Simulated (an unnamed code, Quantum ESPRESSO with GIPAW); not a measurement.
## KY3F10: NMR parameters from first principles

Aim: the magnetic shielding tensor of every site in KY3F10 and the field gradients at its nuclei.

Main program and level: Quantum ESPRESSO with GIPAW 8.0dev (patched build); DFT, PBEsol, plane-wave PAW (pslibrary 1.0.0 recipes), scalar-relativistic, GIPAW; a patched development version of the program.

### 1. The starting structure

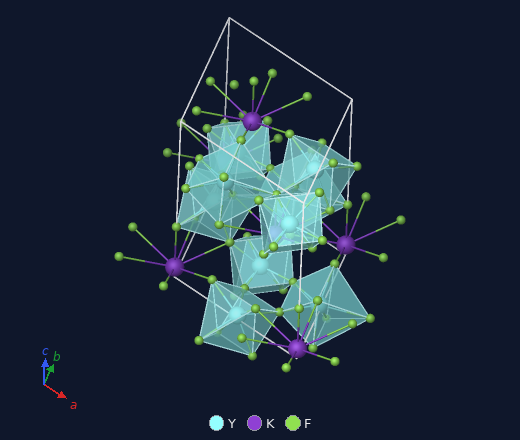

The cell as given, from a free direction (yttrium teal, potassium purple, fluorine green). This picture shows the conventional cell, with its axes. Bonds to atoms that aren't drawn are left out. Some periodic images of atoms are drawn too.

The cell is a computed entry of the Materials Project; it need not be the form that is stable at ambient conditions.

This structure had its atoms relaxed beforehand (DFT, PBEsol, plane-wave PAW, default files (PAW set soft_2), scalar-relativistic, the unnamed code), starting from the database entry, since shieldings follow bond lengths closely.

### 2. The SCF step

The shielding is a linear response of the occupied states, which this run provides. It is converged far beyond what an energy needs, since the response uses the wavefunctions themselves. No empty states are asked for: the response is solved without them. The mesh has a spacing of 0.35 Å⁻¹ at most. The PAW files were made with ld1.x from the pslibrary 1.0.0 recipes, with GIPAW reconstruction switched on (the recipe of F slightly mended, as the packaged one fails to give a sound file).

The input, run_scf.py:

```python
from ase import Atoms
from ase.calculators.espresso import Espresso, EspressoProfile

atoms = Atoms(
    ['Y', 'Y', 'Y', 'K', 'F', 'F', 'F', 'F', 'F', 'F', 'F', 'F', 'F', 'F'],
    cell=[
        [4.46946289, 2.58044560, 3.33993841],
        [-4.46946289, 2.58044560, 3.33993841],
        [0.00000000, -5.16089121, 3.33993841],
    ],
    scaled_positions=[
        [-0.00724711, 0.51681773, 0.51681773],
        [0.51681773, -0.00724711, 0.51681773],
        [0.51681773, 0.51681773, -0.00724711],
        [0.06340815, 0.06340815, 0.06340815],
        [0.77709298, 0.49178823, 0.77709298],
        [0.77709298, 0.77709298, 0.49178823],
        [0.82560090, 0.18771853, 0.47192833],
        [0.82560090, 0.47192833, 0.18771853],
        [0.49178823, 0.77709298, 0.77709298],
        [0.47192833, 0.18771853, 0.82560090],
        [0.47192833, 0.82560090, 0.18771853],
        [0.32173277, 0.32173277, 0.32173277],
        [0.18771853, 0.47192833, 0.82560090],
        [0.18771853, 0.82560090, 0.47192833],
    ],
    pbc=True,
)
atoms.calc = Espresso(
    profile=EspressoProfile(command='mpirun -np 4 pw.x -nk 4', pseudo_dir='./'),
    pseudopotentials={
        'Y': 'Y.pbesol-spn-kjpaw_psl.1.0.0-gipaw.UPF',
        'K': 'K.pbesol-spn-kjpaw_psl.1.0.0-gipaw.UPF',
        'F': 'F.pbesol-n-kjpaw_psl.1.0.0-gipaw.UPF',
    },
    input_data={
        'control': {'calculation': 'scf', 'prefix': 'x', 'outdir': './tmp/'},
        'system': {'ecutwfc': 55, 'ecutrho': 330, 'nbnd': 56},
        'electrons': {'conv_thr': 1.0e-10, 'mixing_beta': 0.7, 'electron_maxstep': 100},
    },
    kpts=(3, 3, 3),
    koffset=(0, 0, 0),
)
print('energy', atoms.get_potential_energy(), 'eV')
```

ASE writes espresso.pwi from it and starts pw.x, whose log goes to espresso.pwo.

On the command line:

```sh
python run_scf.py
```

The log of the run:

```text
Warning: card &CELL ignored
Warning: card &FCP ignored
Warning: card &RISM ignored

     using ibrav=0 with symmetry is DISCOURAGED, use correct ibrav instead

     bravais-lattice index     =            0
     lattice parameter (alat)  =      11.6168  a.u.
     unit-cell volume          =    1559.6831 (a.u.)^3
     number of atoms/cell      =           14
     number of atomic types    =            3
     number of electrons       =       112.00
     number of Kohn-Sham states=           56
     kinetic-energy cutoff     =      55.0000  Ry
     charge density cutoff     =     330.0000  Ry
     scf convergence threshold =      1.0E-10
     mixing beta               =       0.7000
     number of iterations used =            8  plain     mixing
     Exchange-correlation= SLA-PW-PSX-PSC
                           (   1   4  10   8   0   0   0)
[...]
Y                11.00    88.90584     Y ( 1.00)
     K                 9.00    39.09830     K ( 1.00)
     F                 7.00    18.99840     F ( 1.00)

      6 Sym. Ops. (no inversion) found
[...]
number of k points=     6
[...]
Dense  grid:   157957 G-vectors     FFT dimensions: (  72,  72,  72)

     Smooth grid:    86021 G-vectors     FFT dimensions: (  60,  60,  60)

     Check: negative core charge=   -0.000003

     Initial potential from superposition of free atoms

     starting charge     111.9701, renormalised to     112.0000
     Starting wfcs are   87 randomized atomic wfcs

     Self-consistent Calculation

     iteration #  1     ecut=    55.00 Ry     beta= 0.70
     Davidson diagonalization with overlap
     ethr =  1.00E-02,  avg # of iterations =  1.0

     total energy              =   -1536.19681014 Ry
     estimated scf accuracy    <       2.10315444 Ry

     iteration #  2     ecut=    55.00 Ry     beta= 0.70
     Davidson diagonalization with overlap
     ethr =  1.88E-03,  avg # of iterations =  4.7

     total energy              =   -1536.72817949 Ry
     estimated scf accuracy    <       2.41728659 Ry

     iteration #  3     ecut=    55.00 Ry     beta= 0.70
     Davidson diagonalization with overlap
     ethr =  1.88E-03,  avg # of iterations =  2.8

     total energy              =   -1537.16612432 Ry
     estimated scf accuracy    <       0.02165421 Ry

[...]
total energy              =   -1537.19391417 Ry
[...]
iteration # 12     ecut=    55.00 Ry     beta= 0.70
     Davidson diagonalization with overlap
     ethr =  1.74E-11,  avg # of iterations =  3.7

     total energy              =   -1537.19391419 Ry
     estimated scf accuracy    <          4.3E-10 Ry

     iteration # 13     ecut=    55.00 Ry     beta= 0.70
     Davidson diagonalization with overlap
     ethr =  3.83E-13,  avg # of iterations =  4.3

     End of self-consistent calculation
     [one-electron energies left out]

!    total energy              =   -1537.19391419 Ry
     total all-electron energy =    -23497.287363 Ry
     estimated scf accuracy    <          7.4E-11 Ry

     The total energy is the sum of the following terms:
     one-electron contribution =    -396.44873929 Ry
     hartree contribution      =     258.70980324 Ry
     xc contribution           =    -159.48015194 Ry
     ewald contribution        =    -487.60665259 Ry
     one-center paw contrib.   =    -752.36817360 Ry

     convergence has been achieved in  13 iterations
[...]
JOB DONE.
```

Wall time 50 s (4 MPI ranks of Arm Neoverse V2, shared host); peak memory 1.3 GiB; 3.3 min of CPU time.

It converged in 13 cycles to an estimated accuracy of 7e-11 Ry, on 6 irreducible k-points.

### 3. Shieldings

A uniform field breaks periodicity, so gipaw.x applies it as a wave of small q and takes the limit. It solves for the first-order states, builds the induced current and gets the field at each nucleus by Biot–Savart; the PAW spheres add what the smooth waves miss near the nuclei. pawproj makes the reconstruction use the PAW data sets' own projectors.

The input, nmr.in:

```
&inputgipaw
  job = 'nmr'
  prefix = 'x'
  tmp_dir = './tmp/'
  restart_mode = 'from_scratch'
  verbosity = 'low'
  q_gipaw = 0.01
  spline_ps = .true.
  conv_threshold = 1.0d-14
  use_nmr_macroscopic_shape = .false.
  pawproj(1) = .true.
  pawproj(2) = .true.
  pawproj(3) = .true.
/
```

On the command line:

```sh
mpirun -np 4 gipaw.x -in nmr.in > nmr.out
```

The log of the run:

```text
[banner, memory and clock lines left out]
[a note of our patched build left out]

     Parallelizing q-star over 1 images

     IMPORTANT: XC functional enforced from input :
     Exchange-correlation= PBESOL
                           (   1   4  10   8   0   0   0)
     Any further DFT definition will be discarded
     Please, verify this is what you really want

     Check: negative core charge=   -0.000003
[...]
projs nearly linearly dependent: l=0  n1,n2= 1, 2  s=  0.99281050
[...]
projs nearly linearly dependent: l=0  n1,n2= 1, 2  s=  0.99583929
[...]
WARNING: some symmetry operations do not permute x, y and z, so the susceptibility and the shape term are
     wrong: all shieldings move alike (in wurtzite BN nosym gave 13 and 6 ppm more at 3 and 6 points an axis).
     Run pw.x with nosym, and raise the mesh until the susceptibility stays

     alpha_pv=     77.3627 eV

     spline_ps is .false., expect some extrapolation errors

     q-space interpolation up to    66.00 Rydberg

     GIPAW job: nmr
     NMR macroscopic correction: no
[...]
Computing the magnetic susceptibility     isolve=0    ethr=  0.1000E-13
     Starting from scratch
     k-point #    1 of     6      pool #  1    cpu time:       1.7
[...]
End of magnetic susceptibility calculation

     f-sum rule (1st term):
          -104.4670          0.0000          0.0000
             0.0000       -104.4670         -0.0000
             0.0000         -0.0000       -104.4718

     f-sum rule (2nd term):
            -3.8632          0.0000          0.0000
            -0.0000         -3.8632         -0.0000
             0.0000         -0.0000         -3.8583

     f-sum rule (should be  -108.3023):
          -108.3302          0.0000          0.0000
             0.0000       -108.3302         -0.0000
             0.0000         -0.0000       -108.3301

[... susceptibilities left out ...]
     Contributions to the NMR chemical shifts: -------------------------------

     Macroscopic shape contribution in ppm:                    0.00
             0.0000          0.0000          0.0000
             0.0000          0.0000          0.0000
             0.0000          0.0000          0.0000

     Core contribution in ppm:

     Atom  1  Y   pos: ( -0.381024 -0.219984  0.557650)  core sigma:        3553.05
     Atom  2  Y   pos: (  0.381024 -0.219984  0.557650)  core sigma:        3553.05
     Atom  3  Y   pos: (  0.000000  0.439968  0.557650)  core sigma:        3553.05
     Atom  4  K   pos: (  0.000000 -0.000000  0.103351)  core sigma:        1192.38
     Atom  5  F   pos: (  0.207432 -0.119761  1.111604)  core sigma:         305.83
     Atom  6  F   pos: ( -0.000000  0.239522  1.111604)  core sigma:         305.83
     Atom  7  F   pos: (  0.463775  0.029158  0.806954)  core sigma:         305.83
     Atom  8  F   pos: (  0.257139  0.387062  0.806954)  core sigma:         305.83
     Atom  9  F   pos: ( -0.207432 -0.119761  1.111604)  core sigma:         305.83
     Atom 10  F   pos: (  0.206636 -0.416220  0.806954)  core sigma:         305.83
     Atom 11  F   pos: ( -0.257139  0.387062  0.806954)  core sigma:         305.83
     Atom 12  F   pos: (  0.000000 -0.000000  0.524405)  core sigma:         305.83
     Atom 13  F   pos: ( -0.206636 -0.416220  0.806954)  core sigma:         305.83
     Atom 14  F   pos: ( -0.463775  0.029158  0.806954)  core sigma:         305.83

     Bare contribution in ppm:

     Atom  1  Y   pos: ( -0.381024 -0.219984  0.557650)  bare sigma:          79.94
[...]
Atom  2  Y   pos: (  0.381024 -0.219984  0.557650)  bare sigma:          79.94
[...]
Atom  3  Y   pos: (  0.000000  0.439968  0.557650)  bare sigma:          79.94
[...]
Atom  4  K   pos: (  0.000000 -0.000000  0.103351)  bare sigma:         128.79
[...]
Atom  5  F   pos: (  0.207432 -0.119761  1.111604)  bare sigma:          51.01
[...]
Atom  6  F   pos: ( -0.000000  0.239522  1.111604)  bare sigma:          51.01
[...]
Atom  7  F   pos: (  0.463775  0.029158  0.806954)  bare sigma:          62.11
[...]
Atom  8  F   pos: (  0.257139  0.387062  0.806954)  bare sigma:          62.11
[...]
Atom  9  F   pos: ( -0.207432 -0.119761  1.111604)  bare sigma:          51.01
[...]
Atom 10  F   pos: (  0.206636 -0.416220  0.806954)  bare sigma:          62.11
[...]
Atom 11  F   pos: ( -0.257139  0.387062  0.806954)  bare sigma:          62.11
[...]
Atom 12  F   pos: (  0.000000 -0.000000  0.524405)  bare sigma:          87.52
[...]
Atom 13  F   pos: ( -0.206636 -0.416220  0.806954)  bare sigma:          62.11
[...]
Atom 14  F   pos: ( -0.463775  0.029158  0.806954)  bare sigma:          62.11
[...]
Diamagnetic contribution in ppm:

     Atom  1  Y   pos: ( -0.381024 -0.219984  0.557650)  dia sigma:         -28.29
[...]
Atom  2  Y   pos: (  0.381024 -0.219984  0.557650)  dia sigma:         -28.29
[...]
Atom 11  F   pos: ( -0.257139  0.387062  0.806954)  para sigma:          40.01
[...]
Atom 12  F   pos: (  0.000000 -0.000000  0.524405)  para sigma:         163.11
[...]
Atom 13  F   pos: ( -0.206636 -0.416220  0.806954)  para sigma:          40.01
[...]
Atom 14  F   pos: ( -0.463775  0.029158  0.806954)  para sigma:          40.01
[...]
Paramagnetic US occ-occ contribution in ppm:

     Atom  1  Y   pos: ( -0.381024 -0.219984  0.557650)  para_oo sigma:         -14.00
[...]
Atom  2  Y   pos: (  0.381024 -0.219984  0.557650)  para_oo sigma:         -14.00
[...]
Atom  3  Y   pos: (  0.000000  0.439968  0.557650)  para_oo sigma:         -14.00
[...]
Atom  4  K   pos: (  0.000000 -0.000000  0.103351)  para_oo sigma:          -0.45
[...]
Atom  5  F   pos: (  0.207432 -0.119761  1.111604)  para_oo sigma:           0.14
[...]
Atom  6  F   pos: ( -0.000000  0.239522  1.111604)  para_oo sigma:           0.14
[...]
Atom  7  F   pos: (  0.463775  0.029158  0.806954)  para_oo sigma:           0.42
[...]
Atom  8  F   pos: (  0.257139  0.387062  0.806954)  para_oo sigma:           0.42
[...]
Atom  9  F   pos: ( -0.207432 -0.119761  1.111604)  para_oo sigma:           0.14
[...]
Atom 10  F   pos: (  0.206636 -0.416220  0.806954)  para_oo sigma:           0.42
[...]
Atom 11  F   pos: ( -0.257139  0.387062  0.806954)  para_oo sigma:           0.42
[...]
Atom 12  F   pos: (  0.000000 -0.000000  0.524405)  para_oo sigma:           0.43
[...]
Atom 13  F   pos: ( -0.206636 -0.416220  0.806954)  para_oo sigma:           0.42
[...]
Atom 14  F   pos: ( -0.463775  0.029158  0.806954)  para_oo sigma:           0.42
[...]
Paramagnetic US L_R Q_R contribution in ppm:

     Atom  1  Y   pos: ( -0.381024 -0.219984  0.557650)  para_lq sigma:         905.73
[...]
Atom  2  Y   pos: (  0.381024 -0.219984  0.557650)  para_lq sigma:         905.73
[...]
Atom  3  Y   pos: (  0.000000  0.439968  0.557650)  para_lq sigma:         905.73
[...]
Atom  4  K   pos: (  0.000000 -0.000000  0.103351)  para_lq sigma:         105.09
[...]
Atom  5  F   pos: (  0.207432 -0.119761  1.111604)  para_lq sigma:        -311.27
[...]
Atom  6  F   pos: ( -0.000000  0.239522  1.111604)  para_lq sigma:        -311.27
[...]
Atom  7  F   pos: (  0.463775  0.029158  0.806954)  para_lq sigma:        -310.32
[...]
Atom  8  F   pos: (  0.257139  0.387062  0.806954)  para_lq sigma:        -310.32
[...]
Atom  9  F   pos: ( -0.207432 -0.119761  1.111604)  para_lq sigma:        -311.27
[...]
Atom 10  F   pos: (  0.206636 -0.416220  0.806954)  para_lq sigma:        -310.32
[...]
Atom 11  F   pos: ( -0.257139  0.387062  0.806954)  para_lq sigma:        -310.32
[...]
Atom 12  F   pos: (  0.000000 -0.000000  0.524405)  para_lq sigma:        -322.44
[...]
Atom 13  F   pos: ( -0.206636 -0.416220  0.806954)  para_lq sigma:        -310.32
[...]
Atom 14  F   pos: ( -0.463775  0.029158  0.806954)  para_lq sigma:        -310.32
[...]
Total NMR chemical shifts in ppm: ---------------------------------------
     (adopting the Simpson convention for anisotropy and asymmetry)-----------

     Atom  1  Y   pos: ( -0.381024 -0.219984  0.557650)  Total sigma:        2647.17
          2580.7837        -46.7814         11.5022
           -46.7814       2634.8021          6.6408
            -8.6805         -5.0117       2725.9103

     Y       1    anisotropy:   -140.11    eta:    0.6864
[...]
Atom  2  Y   pos: (  0.381024 -0.219984  0.557650)  Total sigma:        2647.17
[... its tensor is left out ...]
     Atom  3  Y   pos: (  0.000000  0.439968  0.557650)  Total sigma:        2647.17
[... its tensor is left out ...]
     Atom  4  K   pos: (  0.000000 -0.000000  0.103351)  Total sigma:        1255.83
          1248.9275          0.0000          0.0000
             0.0000       1248.9275         -0.0000
            -0.0000         -0.0000       1269.6412

     K       4    anisotropy:     20.71    eta:    0.0000
[...]
Atom  5  F   pos: (  0.207432 -0.119761  1.111604)  Total sigma:          83.89
            36.6734        147.0161         -1.0534
           147.0161        206.4330          0.6082
            -0.8505          0.4910          8.5773

     F       5    anisotropy:    311.13    eta:    0.2740
[...]
Atom  6  F   pos: ( -0.000000  0.239522  1.111604)  Total sigma:          83.89
[... its tensor is left out ...]
     Atom  7  F   pos: (  0.463775  0.029158  0.806954)  Total sigma:         141.22
            66.4047         -7.4243         -8.2617
           -10.1188        145.6035        134.8204
            -7.9193        133.9819        211.6515

     F       7    anisotropy:    264.54    eta:    0.1469
[...]
Atom  8  F   pos: (  0.257139  0.387062  0.806954)  Total sigma:         141.22
[... its tensor is left out ...]
     Atom  9  F   pos: ( -0.207432 -0.119761  1.111604)  Total sigma:          83.89
[... its tensor is left out ...]
     Atom 10  F   pos: (  0.206636 -0.416220  0.806954)  Total sigma:         141.22
[... its tensor is left out ...]
     Atom 11  F   pos: ( -0.257139  0.387062  0.806954)  Total sigma:         141.22
[... its tensor is left out ...]
     Atom 12  F   pos: (  0.000000 -0.000000  0.524405)  Total sigma:         277.23
           283.0048          0.0000          0.0000
             0.0000        283.0048         -0.0000
             0.0000         -0.0000        265.6700

     F      12    anisotropy:    -17.33    eta:    0.0000
[...]
Atom 13  F   pos: ( -0.206636 -0.416220  0.806954)  Total sigma:         141.22
[... its tensor is left out ...]
     Atom 14  F   pos: ( -0.463775  0.029158  0.806954)  Total sigma:         141.22
[... its tensor is left out ...]
```

Wall time 8.9 min (4 MPI ranks); peak memory 0.73 GiB.

The f-sum rule is met to 0.028 of 108.3 (0.03 %). Converged shieldings require that this miss be small, but a small miss does not prove them. gipaw.x warns that with these symmetry operations the susceptibility and the shape term are unreliable; the other terms are not touched.

From the symmetric part of each tensor, with principal values σ11 ≤ σ22 ≤ σ33: σ_iso is their mean, the span is σ33 − σ11 and the skew 3(σ_iso − σ22)/span. (gipaw.x prints an anisotropy in another convention.)

```
site  atom no.  atoms in cell  σ_iso (ppm)  span (ppm)   skew
   Y         1              3       2647.2       172.2  -0.26
   K         4              1       1255.8        20.7   1.00
F(1)         5              3         83.9       339.5   0.67
F(2)         7              6        141.2       277.5   0.81
F(3)        12              1        277.2        17.3  -1.00
```

The macroscopic shape term is switched off. For a spherical sample the valence susceptibility of this run would add about 7 ppm to every site, a rough estimate, since the susceptibility converges slowly and lacks part of the PAW terms, above all in hexagonal and trigonal cells. Differences within the crystal don't depend on it, but shieldings of different compounds can't be compared to better than a few ppm without it.

An axis of order three or more runs through K and F(3), so two principal values coincide and the skew is ±1. In this run the largest span is that of F(1) (site symmetry m), with principal values -48.2, 8.6 and 291.3 ppm.

How the isotropic values are made up (ppm). The core part is that of the free atom's core; bare is the current of the smooth valence states; the last two are what the PAW spheres add to the diamagnetic and the paramagnetic current:

```
site    core   bare  reconstruction, dia  reconstruction, para
   Y  3553.1   79.9                -28.3                -957.5
   K  1192.4  128.8                 -3.5                 -61.8
F(1)   305.8   51.0                 43.3                -316.3
F(2)   305.8   62.1                 43.2                -269.9
F(3)   305.8   87.5                 42.8                -158.9
```

[end of part 1 of 2]

[Banner, clock, file and message-heading lines were taken out of the pw.x and gipaw.x logs.]

[Logs are printed without paths, hosts, clocks, repeated set-up lines and the standing remarks that a program may print on its own settings, such as how far it seeks lower states.]

[Hosts, paths, dates, database ids (printed as entryN), source tags and the programs' standing remarks are cut or masked in the printed files.]

[Where no reference line passes its bar on scatter, no shift is given, so a measured shift of this compound may stand uncompared.]
